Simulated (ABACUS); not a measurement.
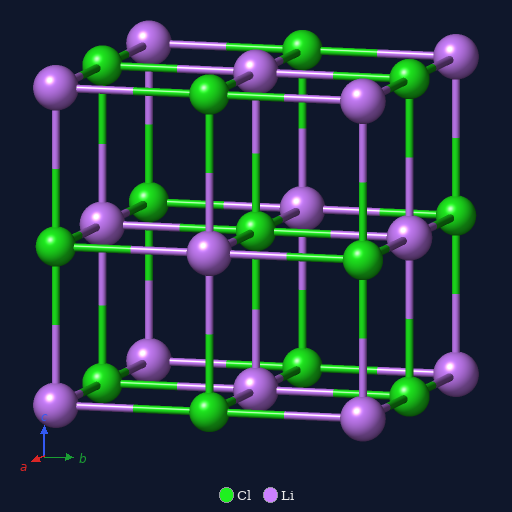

System: LiCl, space group Fm-3m (No. 225). The picture shows the conventional cell.

Structure:
```cif
data_structure
_symmetry_space_group_name_H-M 'P 1'
_symmetry_Int_Tables_number 1
_cell_length_a 3.6271
_cell_length_b 3.6271
_cell_length_c 3.6271
_cell_angle_alpha 60.000
_cell_angle_beta 60.000
_cell_angle_gamma 60.000
_cell_volume 33.74
loop_
_atom_site_label
_atom_site_type_symbol
_atom_site_fract_x
_atom_site_fract_y
_atom_site_fract_z
_atom_site_occupancy
Cl1 Cl 0.50000 0.50000 0.50000 1
Li1 Li 0.00000 0.00000 0.00000 1
```

Calculation (ABACUS 3.10.1): DFT in plane waves or numerical atomic orbitals with pseudopotentials, no spin polarisation; energies at scaled volumes of the given cell, shape and fractions fixed, counted from the fit's minimum, third-order Birch-Murnaghan fit. Level: PBE.

| setting | value |
| --- | --- |
| k mesh | 7×7×7 |
| occupations | Fermi–Dirac |
| smearing width | 0.05 eV |
| potentials | PseudoDojo NC SR 0.5 PBE stringent |
| wave cutoff | 1320 eV |
| density cutoff | 5279 eV |
| program settings | basis pw |

Predict the energy and pressure against volume. The volume takes the values 15.86, 16.53, 17.21, 17.88 Å³/atom.

A third-order Birch–Murnaghan fit gives V0 = 17.07 Å³/atom, B0 = 31.8 GPa and B′ = 4.3. The energy is 9.71 meV/atom at volume 15.86 Å³/atom and 3.53 meV/atom at 17.88 Å³/atom; the lowest computed point is at volume 17.21 Å³/atom (0.11 meV/atom). The pressure falls from 2.74 GPa at volume 15.86 Å³/atom to −1.34 GPa at 17.88 Å³/atom, and changes sign near 17.08 Å³/atom.

```csv
volume (Å³/atom),energy (meV/atom),pressure (GPa)
15.86,9.71,2.74
16.53,1.77,1.09
17.21,0.11,-0.25
17.88,3.53,-1.34
```

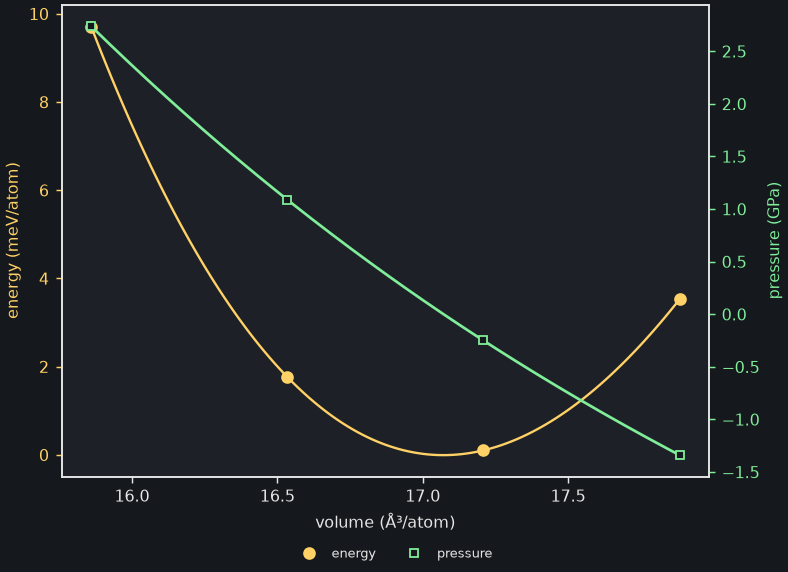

Run times: 5 timed runs behind this (PBE equation of state; inputs of 2 atoms) took 4.1 to 16 s of wall time each (median 4.1 s), on 4 MPI ranks of AMD EPYC 7R43 (Zen 3). Launch command: `OMP_NUM_THREADS=1 mpirun -np 4 abacus > log`. The hosts were shared, so the times are rough.
